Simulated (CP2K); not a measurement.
Input file:

```
&GLOBAL
  PROJECT zn_workfunction
  RUN_TYPE ENERGY_FORCE
  PRINT_LEVEL LOW
&END GLOBAL
&FORCE_EVAL
  METHOD QS
  &DFT
    BASIS_SET_FILE_NAME BASIS_ccGRB_UZH
    POTENTIAL_FILE_NAME POTENTIAL_UZH
    &MGRID
      CUTOFF 450
      REL_CUTOFF 60
      NGRIDS 5
    &END MGRID
    &QS
      METHOD GPW
      EPS_DEFAULT 1.0E-9
    &END QS
    &KPOINTS
      SCHEME MONKHORST-PACK 9 9 1
      GAMMA_CENTERED T
      SYMMETRY T
      SYMMETRY_BACKEND SPGLIB
    &END KPOINTS
    &SCF
      SCF_GUESS ATOMIC
      EPS_SCF 1.0E-6
      MAX_SCF 100
      ADDED_MOS 16
      CHOLESKY OFF
      EPS_EIGVAL 1.0E-7
      &DIAGONALIZATION ON
        ALGORITHM STANDARD
      &END DIAGONALIZATION
      &MIXING ON
        METHOD BROYDEN_MIXING
        ALPHA 0.2
        BETA 1.5
        NBUFFER 8
      &END MIXING
      &SMEAR ON
        METHOD FERMI_DIRAC
        ELECTRONIC_TEMPERATURE [K] 580.226
      &END SMEAR
    &END SCF
    &XC
      &XC_FUNCTIONAL PBE
      &END XC_FUNCTIONAL
    &END XC
    &PRINT
      &KPOINTS ON
      &END KPOINTS
      &MULLIKEN ON
      &END MULLIKEN
      &MO ON
        ENERGIES T
        OCCUPATION_NUMBERS T
        &EACH
          QS_SCF 0
        &END EACH
        ADD_LAST NUMERIC
      &END MO
      &E_DENSITY_CUBE ON
        STRIDE 1
      &END E_DENSITY_CUBE
      &V_HARTREE_CUBE ON
        STRIDE 1
      &END V_HARTREE_CUBE
      &ELF_CUBE ON
        STRIDE 1
      &END ELF_CUBE
    &END PRINT
  &END DFT
  &SUBSYS
    &CELL
      A 2.6647980532 0.0000000000 0.0000000000
      B -1.3323990266 2.3077828100 0.0000000000
      C 0.0000000000 0.0000000000 24.8934000000
      PERIODIC XYZ
    &END CELL
    &COORD
      Zn  -0.0000000000 1.5385218732 7.5000000000
      Zn  1.3323990266 0.7692609368 9.9733500000
      Zn  -0.0000000000 1.5385218732 12.4467000000
      Zn  1.3323990266 0.7692609368 14.9200500000
      Zn  -0.0000000000 1.5385218732 17.3934000000
    &END COORD
    &KIND Zn
      BASIS_SET ccGRB-D-q12
      POTENTIAL GTH-PBE-q12
    &END KIND
    &PRINT
      &ATOMIC_COORDINATES ON
      &END ATOMIC_COORDINATES
      &CELL ON
      &END CELL
    &END PRINT
  &END SUBSYS
  &PRINT
    &FORCES ON
    &END FORCES
  &END PRINT
&END FORCE_EVAL
```

Command:

```sh
OMP_NUM_THREADS=1 mpirun -n 4 cp2k.psmp -i zn_workfunction.inp -o zn_workfunction.out
```

All numbers below come from Kohn-Sham DFT of a periodic cell, PBE, GTH-PBE with ccGRB-D basis (CP2K).

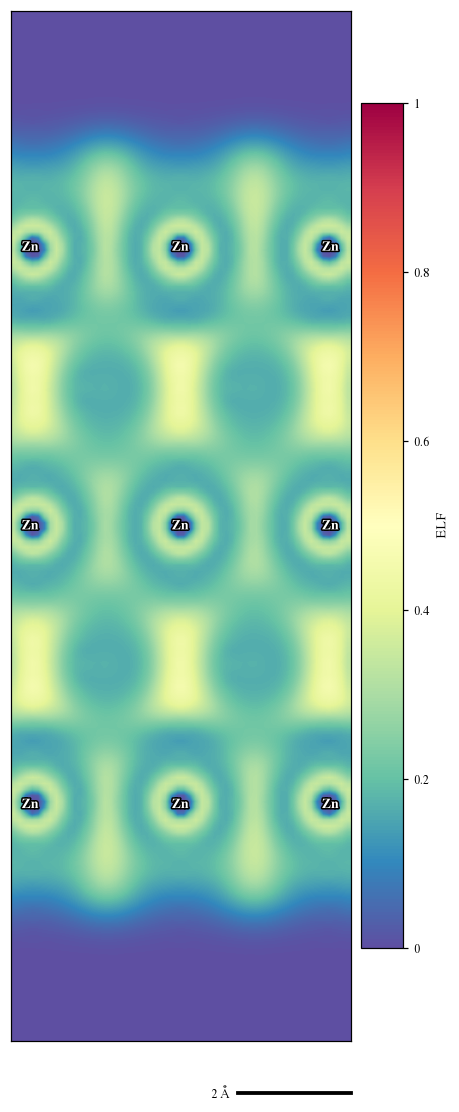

Zn (slab). ELF on the (010) plane of the calculation cell, a cut from vacuum to vacuum.

Core electrons are replaced by pseudopotentials, and the valence fields are smoothed inside the atomic spheres.

Q: Read the bonding off the picture.

A:
- The section cuts through Zn sites.
- Atoms just off the plane (Zn, 0.8 Å away) can leave unmarked features too.
- Zn–Zn (2.66 Å): the ELF is about 0.30 at the midpoint.

Run time: the CP2K run behind this took 31 s of wall time on 4 MPI ranks of Arm Neoverse V1. The host was shared with other jobs, which can slow a run.
